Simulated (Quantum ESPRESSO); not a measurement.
# Grüneisen parameters and expansion of AlAs (F-43m), part 5 of 8

Which modes of AlAs drive its thermal expansion?

What experiment has found for this phase:
- heat capacity C_P per formula unit 45.8 J/mol/K and bulk modulus 77 GPa near room temperature (given in “High-Throughput Prediction of Finite-Temperature Properties using the Quasi-Harmonic Approximation”, 2016, arXiv:1603.06924)

Quantum ESPRESSO 7.5; DFT LDA, scalar-relativistic, plane waves, GBRV ultrasoft pseudopotentials.

So far. Step 4 (Ground state at this cell): On a basis chosen for the relaxed cell the pressure is -0.001 GPa, small enough for phonons. Step 5 (Born charges and dielectric tensor): The Born charges sum to zero within 0.083 e; the rest is removed before use. Acoustic frequencies in this log differ from zero by the error of the sum rule, which ph.x does not impose.

## Step 6: Forces on a displaced cell

System of this step: AlAs. It takes space group Cm (No. 8, monoclinic). Conventional cell: a = 13.805 Å, b = 7.970 Å, c = 7.970 Å, α = 90.00°, β = 125.26°, γ = 90.00°. Al has 4 As at 2.44 to 2.46 Å nearest. Nearest to Al lie 4 As at 2.42 to 2.44 Å. Nearest to Al lie 4 As at 2.44 Å. Al has 4 As at 2.44 Å nearest. Al has 4 As at 2.44 Å nearest. Farther neighbours are not listed.

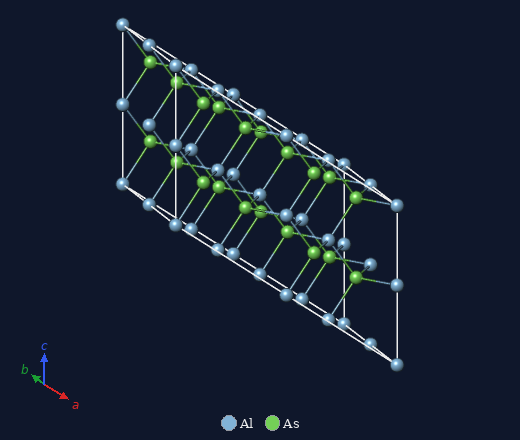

The cell of this step (aluminium light blue, arsenic green). Bonds to atoms that aren't drawn are left out. Some periodic images of atoms are drawn too.

The input, disp-00002.in:

```
&control
   calculation = 'scf'
   prefix = 'x'
   outdir = './tmp'
   pseudo_dir = './pseudo'
   tprnfor = .true.
   disk_io = 'none'
/
&system
   ibrav = 0
   nat = 16
   ntyp = 2
   ecutwfc = 40.0
   ecutrho = 240.0
   occupations = 'fixed'
   nbnd = 34
/
&electrons
   conv_thr = 1.0d-11
   mixing_beta = 0.7
   electron_maxstep = 100
/
ATOMIC_SPECIES
 Al     26.9815  Al.upf
 As     74.9216  As.upf
CELL_PARAMETERS angstrom
     0.000000000    5.635956142    5.635956142
     5.635956142    0.000000000    5.635956142
     5.635956142    5.635956142    0.000000000
ATOMIC_POSITIONS crystal
 Al     0.000000000   0.000000000   0.000000000
 Al     0.500000000   0.000000000   0.000000000
 Al     0.000000000   0.500000000   0.000000000
 Al     0.500000000   0.500000000   0.000000000
 Al     0.000000000   0.000000000   0.500000000
 Al     0.500000000   0.000000000   0.500000000
 Al     0.000000000   0.500000000   0.500000000
 Al     0.500000000   0.500000000   0.500000000
 As     0.127509270   0.125000000   0.125000000
 As     0.625000000   0.125000000   0.125000000
 As     0.125000000   0.625000000   0.125000000
 As     0.625000000   0.625000000   0.125000000
 As     0.125000000   0.125000000   0.625000000
 As     0.625000000   0.125000000   0.625000000
 As     0.125000000   0.625000000   0.625000000
 As     0.625000000   0.625000000   0.625000000
K_POINTS automatic
 3 3 3 0 0 0
```

Launch:

```console
$ OMP_NUM_THREADS=1 mpirun -n 4 pw.x -nk 4 -in disp-00002.in > disp-00002.out
```

The log of the run:

```text
[banner, memory and clock lines left out]
Program PWSCF v.7.5

     Message from routine setup:
     using ibrav=0 with symmetry is DISCOURAGED, use correct ibrav instead

     G-vector sticks info

     bravais-lattice index     =            0
     lattice parameter (alat)  =      15.0620  a.u.
     unit-cell volume          =    2416.1807 (a.u.)^3
     number of atoms/cell      =           16
     number of atomic types    =            2
     number of electrons       =        64.00
     number of Kohn-Sham states=           34
     kinetic-energy cutoff     =      40.0000  Ry
     charge density cutoff     =     240.0000  Ry
     scf convergence threshold =      1.0E-11
     mixing beta               =       0.7000
     number of iterations used =            8  plain     mixing
     Exchange-correlation= SLA  PZ   NOGX NOGC
                           (   1   1   0   0   0   0   0)

     celldm(1)=  15.061959  celldm(2)=   0.000000  celldm(3)=   0.000000
     celldm(4)=   0.000000  celldm(5)=   0.000000  celldm(6)=   0.000000

     crystal axes: (cart. coord. in units of alat)
               a(1) = (   0.000000   0.707107   0.707107 )
               a(2) = (   0.707107   0.000000   0.707107 )
               a(3) = (   0.707107   0.707107   0.000000 )

     reciprocal axes: (cart. coord. in units 2 pi/alat)
               b(1) = ( -0.707107  0.707107  0.707107 )
               b(2) = (  0.707107 -0.707107  0.707107 )
               b(3) = (  0.707107  0.707107 -0.707107 )

     PseudoPot. # 1 for Al read from file:
     ./pseudo/Al.upf
     Pseudo is Ultrasoft + core correction, Zval =  3.0
     Using radial grid of  893 points,  3 beta functions with:
                l(1) =   0
                l(2) =   1
                l(3) =   2
     Q(r) pseudized with  8 coefficients,  rinner =    0.900   0.900   0.900
                                                       0.900   0.900

     PseudoPot. # 2 for As read from file:
     ./pseudo/As.upf
     Pseudo is Ultrasoft + core correction, Zval =  5.0
     Using radial grid of  875 points,  6 beta functions with:
                l(1) =   0
                l(2) =   0
                l(3) =   1
                l(4) =   1
                l(5) =   2
                l(6) =   2
     Q(r) pseudized with  8 coefficients,  rinner =    1.300   1.300   1.300
                                                       1.300   1.300

     atomic species   valence    mass     pseudopotential
     Al                3.00    26.98150     Al( 1.00)
     As                5.00    74.92160     As( 1.00)

      2 Sym. Ops. (no inversion) found

   Cartesian axes

     site n.     atom                  positions (alat units)
         1        Al     tau(   1) = (   0.0000000   0.0000000   0.0000000  )
         2        Al     tau(   2) = (   0.0000000   0.3535534   0.3535534  )
         3        Al     tau(   3) = (   0.3535534   0.0000000   0.3535534  )
         4        Al     tau(   4) = (   0.3535534   0.3535534   0.7071068  )
         5        Al     tau(   5) = (   0.3535534   0.3535534   0.0000000  )
         6        Al     tau(   6) = (   0.3535534   0.7071068   0.3535534  )
         7        Al     tau(   7) = (   0.7071068   0.3535534   0.3535534  )
         8        Al     tau(   8) = (   0.7071068   0.7071068   0.7071068  )
         9        As     tau(   9) = (   0.1767767   0.1785510   0.1785510  )
        10        As     tau(  10) = (   0.1767767   0.5303301   0.5303301  )
        11        As     tau(  11) = (   0.5303301   0.1767767   0.5303301  )
        12        As     tau(  12) = (   0.5303301   0.5303301   0.8838835  )
        13        As     tau(  13) = (   0.5303301   0.5303301   0.1767767  )
        14        As     tau(  14) = (   0.5303301   0.8838835   0.5303301  )
        15        As     tau(  15) = (   0.8838835   0.5303301   0.5303301  )
        16        As     tau(  16) = (   0.8838835   0.8838835   0.8838835  )

     number of k points=    10
                       cart. coord. in units 2pi/alat
        k(    1) = (   0.0000000   0.0000000   0.0000000), wk =   0.0740741
        k(    2) = (   0.2357023   0.2357023  -0.2357023), wk =   0.2962963
        k(    3) = (   0.4714045   0.0000000  -0.0000000), wk =   0.1481481
        k(    4) = (  -0.0000000  -0.4714045   0.4714045), wk =   0.1481481
        k(    5) = (  -0.2357023   0.2357023   0.2357023), wk =   0.1481481
        k(    6) = (   0.2357023   0.2357023   0.2357023), wk =   0.1481481
        k(    7) = (  -0.0000000   0.4714045   0.0000000), wk =   0.2962963
        k(    8) = (  -0.0000000  -0.4714045  -0.4714045), wk =   0.1481481
        k(    9) = (  -0.4714045  -0.0000000  -0.4714045), wk =   0.2962963
        k(   10) = (   0.4714045   0.0000000  -0.4714045), wk =   0.2962963

     Dense  grid:   151669 G-vectors     FFT dimensions: (  75,  75,  75)

     Smooth grid:    82675 G-vectors     FFT dimensions: (  64,  64,  64)

     Initial potential from superposition of free atoms

     starting charge      63.9808, renormalised to      64.0000
     Starting wfcs are   64 randomized atomic wfcs

     per-process dynamical memory:   151.6 Mb

     Self-consistent Calculation

     iteration #  1     ecut=    40.00 Ry     beta= 0.70
     Davidson diagonalization with overlap
     ethr =  1.00E-02,  avg # of iterations =  2.0

     Threshold (ethr) on eigenvalues was too large:
     Diagonalizing with lowered threshold

     Davidson diagonalization with overlap
     ethr =  8.36E-04,  avg # of iterations =  1.0

     total energy              =    -372.03132501 Ry
     estimated scf accuracy    <       0.54688787 Ry

     iteration #  2     ecut=    40.00 Ry     beta= 0.70
     Davidson diagonalization with overlap
     ethr =  8.55E-04,  avg # of iterations =  2.0

     total energy              =    -372.13148005 Ry
     estimated scf accuracy    <       0.05513653 Ry

     iteration #  3     ecut=    40.00 Ry     beta= 0.70
     Davidson diagonalization with overlap
     ethr =  8.62E-05,  avg # of iterations =  5.2

     total energy              =    -372.13876403 Ry
     estimated scf accuracy    <       0.00181637 Ry

     iteration #  4     ecut=    40.00 Ry     beta= 0.70
     Davidson diagonalization with overlap
     c_bands:  1 eigenvalues not converged
     ethr =  2.84E-06,  avg # of iterations = 14.1

     total energy              =    -372.13932202 Ry
     estimated scf accuracy    <       0.00066196 Ry

     iteration #  5     ecut=    40.00 Ry     beta= 0.70
     Davidson diagonalization with overlap
     ethr =  1.03E-06,  avg # of iterations =  1.3

     total energy              =    -372.13918042 Ry
     estimated scf accuracy    <       0.00023102 Ry

     iteration #  6     ecut=    40.00 Ry     beta= 0.70
     Davidson diagonalization with overlap
     ethr =  3.61E-07,  avg # of iterations =  3.6

     total energy              =    -372.13927074 Ry
     estimated scf accuracy    <       0.00024090 Ry

     iteration #  7     ecut=    40.00 Ry     beta= 0.70
     Davidson diagonalization with overlap
     ethr =  3.61E-07,  avg # of iterations =  2.0

     total energy              =    -372.13930049 Ry
     estimated scf accuracy    <       0.00001037 Ry

     iteration #  8     ecut=    40.00 Ry     beta= 0.70
     Davidson diagonalization with overlap
     ethr =  1.62E-08,  avg # of iterations =  5.0

     total energy              =    -372.13930651 Ry
     estimated scf accuracy    <       0.00000036 Ry

     iteration #  9     ecut=    40.00 Ry     beta= 0.70
     Davidson diagonalization with overlap
     ethr =  5.69E-10,  avg # of iterations =  6.1

     total energy              =    -372.13930725 Ry
     estimated scf accuracy    <       0.00000030 Ry

     iteration # 10     ecut=    40.00 Ry     beta= 0.70
     Davidson diagonalization with overlap
     ethr =  4.71E-10,  avg # of iterations =  1.5

     total energy              =    -372.13930711 Ry
     estimated scf accuracy    <       0.00000026 Ry

     iteration # 11     ecut=    40.00 Ry     beta= 0.70
     Davidson diagonalization with overlap
     ethr =  3.99E-10,  avg # of iterations =  2.0

     total energy              =    -372.13930717 Ry
     estimated scf accuracy    <          1.1E-09 Ry

     iteration # 12     ecut=    40.00 Ry     beta= 0.70
     Davidson diagonalization with overlap
     ethr =  1.76E-12,  avg # of iterations =  9.6

     total energy              =    -372.13930717 Ry
     estimated scf accuracy    <          3.3E-09 Ry

     iteration # 13     ecut=    40.00 Ry     beta= 0.70
     Davidson diagonalization with overlap
     ethr =  1.76E-12,  avg # of iterations =  2.0

     total energy              =    -372.13930717 Ry
     estimated scf accuracy    <          7.0E-10 Ry

     iteration # 14     ecut=    40.00 Ry     beta= 0.70
     Davidson diagonalization with overlap
     ethr =  1.10E-12,  avg # of iterations =  2.0

     End of self-consistent calculation

          k = 0.0000 0.0000 0.0000 ( 10369 PWs)   bands (ev):

    -7.2538  -5.8091  -5.8070  -5.8070  -5.8050  -5.2488  -5.2487  -5.2486
    -0.9300  -0.9244  -0.9244  -0.9192  -0.7674  -0.7622  -0.7566   2.5277
     2.5337   2.5340   2.5340   2.5344   2.5403   3.9011   3.9130   3.9155
     3.9158   3.9159   3.9163   3.9188   3.9305   4.7527   4.7595   4.7667
     6.0643   6.0644

          k = 0.2357 0.2357-0.2357 ( 10321 PWs)   bands (ev):

    -6.9814  -6.2906  -5.7021  -5.6989  -5.6959  -5.4294  -5.4262  -5.4229
    -0.6138  -0.6068  -0.6003  -0.4206  -0.4133  -0.4055   0.1737   1.8827
     1.8878   1.8928   2.5809   2.5870   2.5920   2.6074   2.7960   2.8000
     2.8042   3.4601   3.4647   3.4694   4.0745   4.0857   4.4835   4.4947
     6.7369   7.0215

          k = 0.4714 0.0000-0.0000 ( 10318 PWs)   bands (ev):

    -6.8895  -5.9466  -5.8771  -5.8708  -5.8708  -5.8646  -5.2232  -5.2232
    -0.5179  -0.5175  -0.2585  -0.2497  -0.2497  -0.2408   0.3951   1.7427
     1.7428   1.9893   1.9893   2.3660   2.3751   2.3751   2.3839   2.7028
     2.9228   2.9231   3.8511   3.8570   3.8574   3.8628   3.9531   3.9532
     6.6363   7.6566

          k =-0.0000-0.4714 0.4714 ( 10337 PWs)   bands (ev):

    -6.5613  -6.3264  -6.3262  -5.7596  -5.7509  -5.3882  -5.3869  -5.3854
    -0.4576  -0.4492  -0.3796   0.0298   0.0463   0.8380   0.8382   1.1360
     1.3810   1.4983   1.4997   1.9581   1.9660   2.6681   2.6766   3.0248
     3.0599   3.0676   3.1861   3.2866   3.2868   3.4982   3.4989   4.4112
     7.2489   7.7593

          k =-0.2357 0.2357 0.2357 ( 10321 PWs)   bands (ev):

[...]
6.7392   7.0242

          k = 0.2357 0.2357 0.2357 ( 10321 PWs)   bands (ev):

[...]
6.7345   7.0182

          k =-0.0000 0.4714 0.0000 ( 10318 PWs)   bands (ev):

[...]
6.6362   7.6565

          k =-0.0000-0.4714-0.4714 ( 10337 PWs)   bands (ev):

[...]
7.2492   7.7599

          k =-0.4714-0.0000-0.4714 ( 10337 PWs)   bands (ev):

    -6.5617  -6.3300  -6.3228  -5.7571  -5.7525  -5.3890  -5.3867  -5.3850
    -0.4591  -0.4515  -0.3770   0.0297   0.0395   0.8352   0.8430   1.1371
     1.3849   1.5005   1.5035   1.9587   1.9657   2.6688   2.6731   3.0245
     3.0628   3.0715   3.1828   3.2852   3.2934   3.4902   3.5000   4.4065
     7.2455   7.7564

          k = 0.4714 0.0000-0.4714 ( 10337 PWs)   bands (ev):

    -6.5611  -6.3298  -6.3225  -5.7580  -5.7536  -5.3887  -5.3867  -5.3849
    -0.4553  -0.4477  -0.3823   0.0366   0.0466   0.8330   0.8411   1.1350
     1.3768   1.4949   1.4973   1.9585   1.9654   2.6717   2.6761   3.0250
     3.0562   3.0645   3.1889   3.2805   3.2881   3.4964   3.5067   4.4159
     7.2526   7.7598

     highest occupied, lowest unoccupied level (ev):     4.7667    6.0643

!    total energy              =    -372.13930717 Ry
     estimated scf accuracy    <          7.3E-12 Ry

     The total energy is the sum of the following terms:
     one-electron contribution =      33.12773722 Ry
     hartree contribution      =      13.01331802 Ry
     xc contribution           =    -283.11759822 Ry
     ewald contribution        =    -135.16276420 Ry

     convergence has been achieved in  14 iterations

     Forces acting on atoms (cartesian axes, Ry/au):

     atom    1 type  1   force =     0.00190805    0.00225699    0.00225699
     atom    2 type  1   force =    -0.00208469    0.00238843    0.00238843
     atom    3 type  1   force =    -0.00001500    0.00033685    0.00031800
     atom    4 type  1   force =    -0.00000137   -0.00005173   -0.00005215
     atom    5 type  1   force =    -0.00001500    0.00031800    0.00033685
     atom    6 type  1   force =    -0.00000137   -0.00005215   -0.00005173
     atom    7 type  1   force =    -0.00005793    0.00000616    0.00000616
     atom    8 type  1   force =     0.00005889    0.00000680    0.00000680
     atom    9 type  2   force =     0.00020717   -0.00578981   -0.00578981
     atom   10 type  2   force =    -0.00000106    0.00049202    0.00049202
     atom   11 type  2   force =     0.00028622   -0.00013086    0.00020533
     atom   12 type  2   force =    -0.00028274    0.00020966   -0.00013318
     atom   13 type  2   force =     0.00028622    0.00020533   -0.00013086
     atom   14 type  2   force =    -0.00028274   -0.00013318    0.00020966
     atom   15 type  2   force =    -0.00000251   -0.00007699   -0.00007699
     atom   16 type  2   force =    -0.00000217    0.00001449    0.00001449

     Total force =     0.009909     Total SCF correction =     0.000005
     Message from routine punch:
     Nothing written, as per user request (disk_io='none')
```

Elapsed: 53 s, on 4 MPI ranks of Arm Neoverse V1, shared host.

This step gave:

- gap on the k-mesh: 1.298 eV

Force by atom:

| atom | x (eV/Å) | y (eV/Å) | z (eV/Å) | size |
| --- | --- | --- | --- | --- |
| Al1 | 0.049 | 0.058 | 0.058 | 0.096 |
| Al2 | -0.054 | 0.061 | 0.061 | 0.102 |
| Al3 | 0.000 | 0.009 | 0.008 | 0.012 |
| Al4 | 0.000 | -0.001 | -0.001 | 0.002 |
| Al5 | 0.000 | 0.008 | 0.009 | 0.012 |
| Al6 | 0.000 | -0.001 | -0.001 | 0.002 |
| Al7 | -0.001 | 0.000 | 0.000 | 0.002 |
| Al8 | 0.002 | 0.000 | 0.000 | 0.002 |
| As9 | 0.005 | -0.149 | -0.149 | 0.211 |
| As10 | 0.000 | 0.013 | 0.013 | 0.018 |
| As11 | 0.007 | -0.003 | 0.005 | 0.010 |
| As12 | -0.007 | 0.005 | -0.003 | 0.010 |
| As13 | 0.007 | 0.005 | -0.003 | 0.010 |
| As14 | -0.007 | -0.003 | 0.005 | 0.010 |
| As15 | 0.000 | -0.002 | -0.002 | 0.003 |
| As16 | 0.000 | 0.000 | 0.000 | 0.001 |

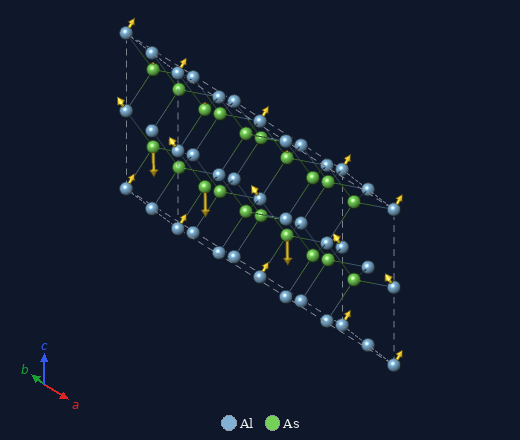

Force as arrows, the longest 0.211 eV/Å. Bonds to atoms that aren't drawn are left out. Some periodic images of atoms are drawn too.

## Step 7: Forces on a displaced cell

One atom (for the harmonic constants) or a pair of atoms (for the cubic ones) is moved by a few hundredths of an ångström; the forces on all atoms give a column of force constants. The threshold is tight because the forces are small.

disp-00001.in, as its differences from disp-00002.in of step 6:

```diff
@@ -30,3 +30,3 @@
 ATOMIC_POSITIONS crystal
- Al     0.000000000   0.000000000   0.000000000
+ Al     0.002509270   0.000000000   0.000000000
  Al     0.500000000   0.000000000   0.000000000
@@ -38,3 +38,3 @@
  Al     0.500000000   0.500000000   0.500000000
- As     0.127509270   0.125000000   0.125000000
+ As     0.125000000   0.125000000   0.125000000
  As     0.625000000   0.125000000   0.125000000
```

Launch:

```console
$ OMP_NUM_THREADS=1 mpirun -n 4 pw.x -nk 4 -in disp-00001.in > disp-00001.out
```

The log of the run:

```text
[banner, memory and clock lines left out]
Program PWSCF v.7.5

     Message from routine setup:
     using ibrav=0 with symmetry is DISCOURAGED, use correct ibrav instead

     G-vector sticks info

     bravais-lattice index     =            0
     lattice parameter (alat)  =      15.0620  a.u.
     unit-cell volume          =    2416.1807 (a.u.)^3
     number of atoms/cell      =           16
     number of atomic types    =            2
     number of electrons       =        64.00
[...]
atom    1 type  1   force =    -0.00020581   -0.00572202   -0.00572202
     atom    2 type  1   force =     0.00000491    0.00076543    0.00076543
     atom    3 type  1   force =     0.00037705   -0.00055396    0.00038968
[...]
atom   15 type  2   force =    -0.00006091    0.00000816    0.00000816
     atom   16 type  2   force =     0.00005640    0.00000451    0.00000451

     Total force =     0.009957     Total SCF correction =     0.000002
     Message from routine punch:
     Nothing written, as per user request (disk_io='none')
[key lines of the parts left out:]
!    total energy              =    -372.13930840 Ry
convergence has been achieved in  16 iterations
```

It took 57 s on 4 MPI ranks; 3.8 min of CPU time.

At this level the gap is 1.29 eV on the k-mesh of the self-consistent run, which can miss the band edges.

(Part 5 of 8 ends here.)

[Logs are printed without paths, hosts, clocks, repeated set-up lines and the standing remarks that a program may print on its own settings, such as how far it seeks lower states.]

[Hosts, paths, dates, database ids (printed as entryN), source tags and the programs' standing remarks are cut or masked in the printed files.]

[A step with changed settings may run another functional than the one named; its input shows which.]

[Of the runs on displaced cells, only some may be shown.]
